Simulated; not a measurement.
**BH5SiZn: one molecule under many settings**

How do the results and run time of BH5SiZn respond when the settings are drawn wide?

Program: an electronic-structure code, Gaussian basis. Level of theory: the settings change from run to run. These are calculated values, not measurements.

### 1 The geometry

An earlier PBE0-D4 in a triple-zeta def2 set relaxation fixed the geometry.

SMILES `[BH2][Zn][SiH3]`, 8 atoms, charge 0, spin multiplicity 1.

Atoms are counted from 1 here; the program's logs count them from 0.

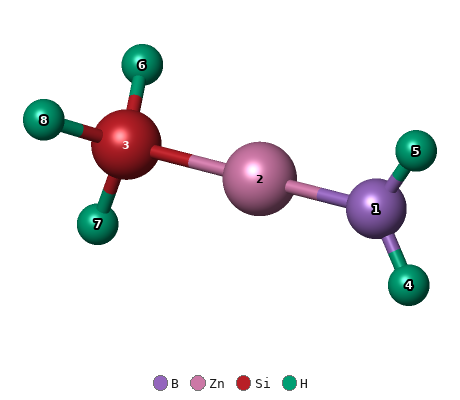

The geometry (boron purple, zinc pink, silicon red, hydrogen teal); atoms are numbered from 1 in the order of the file.

### 2 PBE0/6-31G*

Set apart from the defaults: unrestricted orbitals.

in.yaml

```yaml
crystal:
  periodic: [false, false, false]
  atoms:
    - {symbol: B, position_ang: [-1.373449, 1.326792, -1.692008]}
    - {symbol: Zn, position_ang: [-0.239381, 0.235492, -0.316112]}
    - {symbol: Si, position_ang: [1.056961, -1.014379, 1.263950]}
    - {symbol: H, position_ang: [-1.852058, 0.830447, -2.674181]}
    - {symbol: H, position_ang: [-1.597287, 2.498456, -1.560879]}
    - {symbol: H, position_ang: [0.572961, -0.834915, 2.665558]}
    - {symbol: H, position_ang: [1.027809, -2.483090, 0.994423]}
    - {symbol: H, position_ang: [2.496544, -0.615902, 1.263450]}
basis:
  gaussian: {orbitals: "6-31G*"}
magnetization: {spin_polarized: true, initial_magnetization: 0}
hamiltonian: {xc: {name: PBE0}}
output: {forces: true}
```

The run is started by

```sh
$ dft run in.yaml --threads 2 --pin off --events-out ev --progress --plain --max-ram 4352MiB
```

Output:

```text
Functional definition: PBE0
  name "PBE0"
  cite "Adamo & Barone, J. Chem. Phys. 110, 6158 (1999) doi:10.1063/1.478522"
  cite "Perdew, Burke & Ernzerhof, Phys. Rev. Lett. 77, 3865 (1996) doi:10.1103/PhysRevLett.77.3865"
  parent pbe
  parameter a = 0.25
  parameter kappa = 0.804
  parameter beta = 0.06672455060314922
  exchange = (1 - a)*pbe_x(kappa = kappa, mu = beta*pi^2/3) + a*exact_x
  correlation = pbe_c(beta = beta)
789 factors; integrals over basis functions are off by at most 8.2e-4 eV
mean field evaluation 1: about -57030.9434 eV, gradient 2.2e1 eV
mean field evaluation 2: about -57030.7142 eV, gradient 3.0e1 eV
mean field evaluation 4: about -57032.6459 eV, gradient 4.3e-1 eV
mean field evaluation 8: about -57032.7663 eV, gradient 5.4e-2 eV
mean field evaluation 16: about -57032.7664 eV, gradient 5.2e-6 eV
mean field -57032.76636476 eV, -2095.9155057074 hartree, gradient 5.2e-6 eV, S^2 0.000000; 1 other end points of the search recorded, 0 dependent functions left out
the calculation of the forces begins
reference -57032.76639696 eV, -2095.9155068908 hartree; 27, 27 occupied and 53, 53 virtual orbitals, 789 factors
Total energy: -57032.76639696 eV, -2095.9155068908 hartree
Atom 0 at    -1.373449     1.326792    -1.692008 Å, force     0.292480    -0.280817     0.354767 eV/Å
Atom 1 at    -0.239381     0.235492    -0.316112 Å, force    -0.125038     0.115077    -0.149451 eV/Å
Atom 2 at     1.056961    -1.014379     1.263950 Å, force    -0.253881     0.259391    -0.313353 eV/Å
Atom 3 at    -1.852058     0.830447    -2.674181 Å, force    -0.007781    -0.034232    -0.027452 eV/Å
Atom 4 at    -1.597287     2.498456    -1.560879 Å, force     0.003273     0.039157     0.021282 eV/Å
Atom 5 at     0.572961    -0.834915     2.665558 Å, force    -0.001463    -0.017074     0.077932 eV/Å
Atom 6 at     1.027809    -2.483090     0.994423 Å, force     0.017303    -0.074865     0.014797 eV/Å
Atom 7 at     2.496544    -0.615902     1.263450 Å, force     0.075107    -0.006637     0.021478 eV/Å
Dipole moment:    -0.138586     0.134717    -0.170289 e Å
```

It took 3.3 s on 2 threads of Arm Neoverse V1, shared host.

Largest force 0.539 eV/Å, dipole 1.24 D, ⟨S²⟩ 0.000.

### 3 B2PLYP/cc-pVDZ

in.yaml: that of step 2 with these lines changed.

```diff
@@ -12,5 +12,4 @@
 basis:
-  gaussian: {orbitals: "6-31G*"}
-magnetization: {spin_polarized: true, initial_magnetization: 0}
-hamiltonian: {xc: {name: PBE0}}
+  gaussian: {orbitals: cc-pVDZ}
+hamiltonian: {xc: {name: B2PLYP}}
 output: {forces: true}
```

The command is unchanged.

Output:

```text
Functional definition: B2PLYP
  name "B2PLYP"
  cite "Grimme, J. Chem. Phys. 124, 034108 (2006) doi:10.1063/1.2148954"
  cite "Becke, Phys. Rev. A 38, 3098 (1988) doi:10.1103/PhysRevA.38.3098"
  cite "Lee, Yang & Parr, Phys. Rev. B 37, 785 (1988) doi:10.1103/PhysRevB.37.785"
  parameter a = 0.53
  parameter c = 0.27
  exchange = (1 - a)*b88_x + a*exact_x
  correlation = (1 - c)*lyp_c + c*(mp2_os + mp2_ss)
1008 factors; integrals over basis functions are off by at most 1.2e-3 eV
mean field evaluation 1: about -57034.9706 eV, gradient 2.2e1 eV
mean field evaluation 2: about -57035.1432 eV, gradient 2.2e1 eV
mean field evaluation 4: about -57036.1606 eV, gradient 3.5e0 eV
mean field evaluation 8: about -57036.1827 eV, gradient 1.5e-1 eV
mean field evaluation 16: about -57036.1828 eV, gradient 2.8e-5 eV
mean field -57036.18278849 eV, -2096.0410569639 hartree, gradient 8.6e-6 eV, S^2 0.000000; 0 other end points of the search recorded, 0 dependent functions left out
11 core orbitals not correlated, not the lowest: weight in the atoms' cores, before any rotation towards them, 1.000 or more for the frozen orbitals, at most 0.000 for the correlated occupied ones
reference -57036.18297177 eV, -2096.0410636993 hartree; 16, 16 occupied and 73, 73 virtual orbitals, 1008 factors
second order -27.06914309 eV of doubles, -0.00000000 eV of singles
the calculation of the forces begins
Total energy: -57043.49164041 eV, -2096.3096523177 hartree
Atom 0 at    -1.373449     1.326792    -1.692008 Å, force     0.117025    -0.112160     0.141396 eV/Å
Atom 1 at    -0.239381     0.235492    -0.316112 Å, force    -0.026379     0.024178    -0.030652 eV/Å
Atom 2 at     1.056961    -1.014379     1.263950 Å, force    -0.020500     0.019352    -0.025515 eV/Å
Atom 3 at    -1.852058     0.830447    -2.674181 Å, force    -0.079987    -0.107578    -0.175088 eV/Å
Atom 4 at    -1.597287     2.498456    -1.560879 Å, force    -0.030785     0.214739     0.039966 eV/Å
Atom 5 at     0.572961    -0.834915     2.665558 Å, force    -0.042050     0.020414     0.089645 eV/Å
Atom 6 at     1.027809    -2.483090     0.994423 Å, force    -0.010138    -0.095416    -0.029106 eV/Å
Atom 7 at     2.496544    -0.615902     1.263450 Å, force     0.092815     0.036471    -0.010648 eV/Å
Dipole moment:    -0.127217     0.122884    -0.156231 e Å
```

It took 7.5 s on 2 threads of Arm Neoverse V1, shared host.

Largest force 0.221 eV/Å, dipole 1.13 D.

### 4 B97/pcseg-2

Options: multiplicity 3, restricted open-shell orbitals.

in.yaml: that of step 3 with these lines changed.

```diff
@@ -12,4 +12,4 @@
 basis:
-  gaussian: {orbitals: cc-pVDZ}
-hamiltonian: {xc: {name: B2PLYP}}
-output: {forces: true}
+  gaussian: {orbitals: pcseg-2}
+magnetization: {spin_polarized: false, initial_magnetization: 2}
+hamiltonian: {xc: {name: B97}}
```

Launched as before.

Output:

```text
Functional definition: B97
  name "B97"
  cite "Becke, J. Chem. Phys. 107, 8554 (1997) doi:10.1063/1.475007"
  parameter cx = 0.1943
  parameter cx0 = 0.8094
  parameter cx1 = 0.5073
  parameter cx2 = 0.7481
  parameter css0 = 0.1737
  parameter css1 = 2.3487
  parameter css2 = -2.4868
  parameter cos0 = 0.9454
  parameter cos1 = 0.7471
  parameter cos2 = -4.5961
  exchange = spin_sum(e_x_unif_s*poly(b97_u_x, cx0, cx1, cx2)) + cx*exact_x
  correlation = spin_sum(e_c_pw_same_spin*poly(b97_u_same, css0, css1, css2))
      + integral(e_c_pw_opposite_spin*poly(b97_u_opposite, cos0, cos1, cos2))
1212 factors; their error is unknown
mean field evaluation 1: about -57042.2420 eV, gradient 5.1e1 eV
mean field evaluation 2: about -57004.4940 eV, gradient 1.1e2 eV
mean field evaluation 4: about -57048.1149 eV, gradient 1.8e1 eV
mean field evaluation 8: about -57049.4140 eV, gradient 1.8e-1 eV
mean field evaluation 16: about -57049.5900 eV, gradient 6.6e-4 eV
mean field evaluation 32: about -57047.3052 eV, gradient 3.3e0 eV
mean field -57049.58999360 eV, -2096.5337626637 hartree, gradient 5.6e-5 eV, S^2 2.000000; 1 other end points of the search recorded, 0 dependent functions left out
reference -57049.59004076 eV, -2096.5337643968 hartree; 28, 26 occupied and 162, 164 virtual orbitals, 1212 factors
Total energy: -57049.59004076 eV, -2096.5337643968 hartree
```

Wall time 18 s (2 threads of Arm Neoverse V1, shared host); peak memory 0.74 GiB.

### 5 r2SCAN50/aug-pcseg-2

Set apart from the defaults: atoms shaken by 0.03 Å, high accuracy, the search for lower states set to off.

in.yaml

```yaml
crystal:
  periodic: [false, false, false]
  atoms:
    - {symbol: B, position_ang: [-1.358351, 1.287961, -1.733422]}
    - {symbol: Zn, position_ang: [-0.234774, 0.260172, -0.307275]}
    - {symbol: Si, position_ang: [1.058932, -1.048473, 1.327614]}
    - {symbol: H, position_ang: [-1.857972, 0.815769, -2.648208]}
    - {symbol: H, position_ang: [-1.545439, 2.463081, -1.589488]}
    - {symbol: H, position_ang: [0.608372, -0.804846, 2.667370]}
    - {symbol: H, position_ang: [1.033639, -2.483301, 0.969120]}
    - {symbol: H, position_ang: [2.493703, -0.623067, 1.257928]}
basis:
  gaussian: {orbitals: aug-pcseg-2}
hamiltonian: {xc: {name: r2SCAN50}}
accuracy: high
scf: {lower_state_search: off}
output: {forces: true}
```

Same command.

Output:

```text
Functional definition: r2SCAN50
  name "r2SCAN50"
  cite "Bursch, Neugebauer, Ehlert & Grimme, J. Chem. Phys. 156, 134105 (2022) doi:10.1063/5.0086040"
  cite "Furness, Kaplan, Ning, Perdew & Sun, J. Phys. Chem. Lett. 11, 8208 (2020) doi:10.1021/acs.jpclett.0c02405"
  cite "Furness, Kaplan, Ning, Perdew & Sun, J. Phys. Chem. Lett. 11, 9248 (2020) doi:10.1021/acs.jpclett.0c03077"
  parent r2scan
  parameter a = 0.5
  parameter k0 = 0.174
  parameter k1 = 0.065
  parameter a1 = 4.9479
  exchange = (1 - a)*r2scan_x(k0 = k0, k1 = k1, a1 = a1) + a*exact_x
  correlation = r2scan_c
these checks for a lower state are left out or cut short: stability, starts, cluster_reference, orbital_swaps, neighbouring_geometries, increment
4588 factors; integrals over basis functions are off by at most 4.7e-9 eV
mean field evaluation 1: about -57049.1645 eV, gradient 2.5e1 eV
mean field evaluation 2: about -57049.8374 eV, gradient 2.8e1 eV
mean field evaluation 4: about -57050.6470 eV, gradient 8.7e-1 eV
mean field evaluation 8: about -57050.7193 eV, gradient 6.6e-2 eV
mean field evaluation 16: about -57050.7193 eV, gradient 2.3e-5 eV
mean field -57050.71931782 eV, -2096.5752645635 hartree, gradient 7.8e-8 eV, S^2 0.000000; 0 other end points of the search recorded, 0 dependent functions left out
the calculation of the forces begins
reference -57050.71931981 eV, -2096.5752646366 hartree; 27, 27 occupied and 265, 265 virtual orbitals, 4588 factors
Total energy: -57050.71931981 eV, -2096.5752646366 hartree
Atom 0 at    -1.358351     1.287961    -1.733422 Å, force     0.470592     0.769846     1.123669 eV/Å
Atom 1 at    -0.234774     0.260172    -0.307275 Å, force     0.253520    -0.427391     0.282809 eV/Å
Atom 2 at     1.058932    -1.048473     1.327614 Å, force     0.319760     0.577152    -1.501708 eV/Å
Atom 3 at    -1.857972     0.815769    -2.648208 Å, force    -0.492718    -0.511923    -0.982121 eV/Å
Atom 4 at    -1.545439     2.463081    -1.589488 Å, force     0.002866    -0.147058    -0.109527 eV/Å
Atom 5 at     0.608372    -0.804846     2.667370 Å, force    -0.253356    -0.083646     0.881998 eV/Å
Atom 6 at     1.033639    -2.483301     0.969120 Å, force    -0.048286    -0.048640     0.217018 eV/Å
Atom 7 at     2.493703    -0.623067     1.257928 Å, force    -0.252379    -0.128339     0.087862 eV/Å
Dipole moment:    -0.133348     0.112107    -0.118560 e Å
Checks for a lower state left out: stability, starts, cluster_reference, orbital_swaps, neighbouring_geometries, increment
```

It took 63 s on 2 threads of Arm Neoverse V1, shared host; peak memory 2.4 GiB.

Largest force 1.640 eV/Å, dipole 1.01 D.

### 6 SVWN5/STO-3G

Options: high accuracy.

in.yaml

```yaml
crystal:
  periodic: [false, false, false]
  atoms:
    - {symbol: B, position_ang: [-1.373449, 1.326792, -1.692008]}
    - {symbol: Zn, position_ang: [-0.239381, 0.235492, -0.316112]}
    - {symbol: Si, position_ang: [1.056961, -1.014379, 1.263950]}
    - {symbol: H, position_ang: [-1.852058, 0.830447, -2.674181]}
    - {symbol: H, position_ang: [-1.597287, 2.498456, -1.560879]}
    - {symbol: H, position_ang: [0.572961, -0.834915, 2.665558]}
    - {symbol: H, position_ang: [1.027809, -2.483090, 0.994423]}
    - {symbol: H, position_ang: [2.496544, -0.615902, 1.263450]}
basis:
  gaussian: {orbitals: STO-3G}
hamiltonian: {xc: {name: SVWN5}}
accuracy: high
```

The command is unchanged.

Output:

```text
Functional definition: SVWN5
  name "SVWN5"
  cite "Dirac, Proc. Camb. Phil. Soc. 26, 376 (1930) doi:10.1017/S0305004100016108"
  cite "Slater, Phys. Rev. 81, 385 (1951) doi:10.1103/PhysRev.81.385"
  cite "Vosko, Wilk & Nusair, Can. J. Phys. 58, 1200 (1980) doi:10.1139/p80-159"
  exchange = slater_x
  correlation = vwn5_c
595 factors; integrals over basis functions are off by at most 1.5e-8 eV
mean field evaluation 1: about -55348.5312 eV, gradient 3.1e2 eV
mean field evaluation 2: about -55980.9951 eV, gradient 8.9e1 eV
mean field evaluation 4: about -54934.0594 eV, gradient 3.8e2 eV
mean field evaluation 8: about -56034.1367 eV, gradient 1.5e2 eV
mean field evaluation 16: about -56262.5451 eV, gradient 7.3e0 eV
mean field evaluation 32: about -56262.5597 eV, gradient 3.6e-3 eV
mean field evaluation 64: about -56247.9575 eV, gradient 5.9e1 eV
mean field evaluation 96: about -56262.5532 eV, gradient 4.8e-1 eV
mean field evaluation 128: about -56257.7330 eV, gradient 4.4e1 eV
mean field evaluation 160: about -56259.9512 eV, gradient 1.5e1 eV
mean field evaluation 192: about -56262.2779 eV, gradient 3.4e0 eV
mean field evaluation 224: about -56262.4538 eV, gradient 3.6e0 eV
mean field -56262.55966144 eV, -2067.6109314251 hartree, gradient 5.6e-8 eV, S^2 0.000000; 10 other end points of the search recorded, 0 dependent functions left out
reference -56262.55966384 eV, -2067.6109315133 hartree; 27, 27 occupied and 10, 10 virtual orbitals, 595 factors
Total energy: -56262.55966384 eV, -2067.6109315133 hartree
```

Wall time 12 s (2 threads of Arm Neoverse V1, shared host).

[end of part 1 of 2]
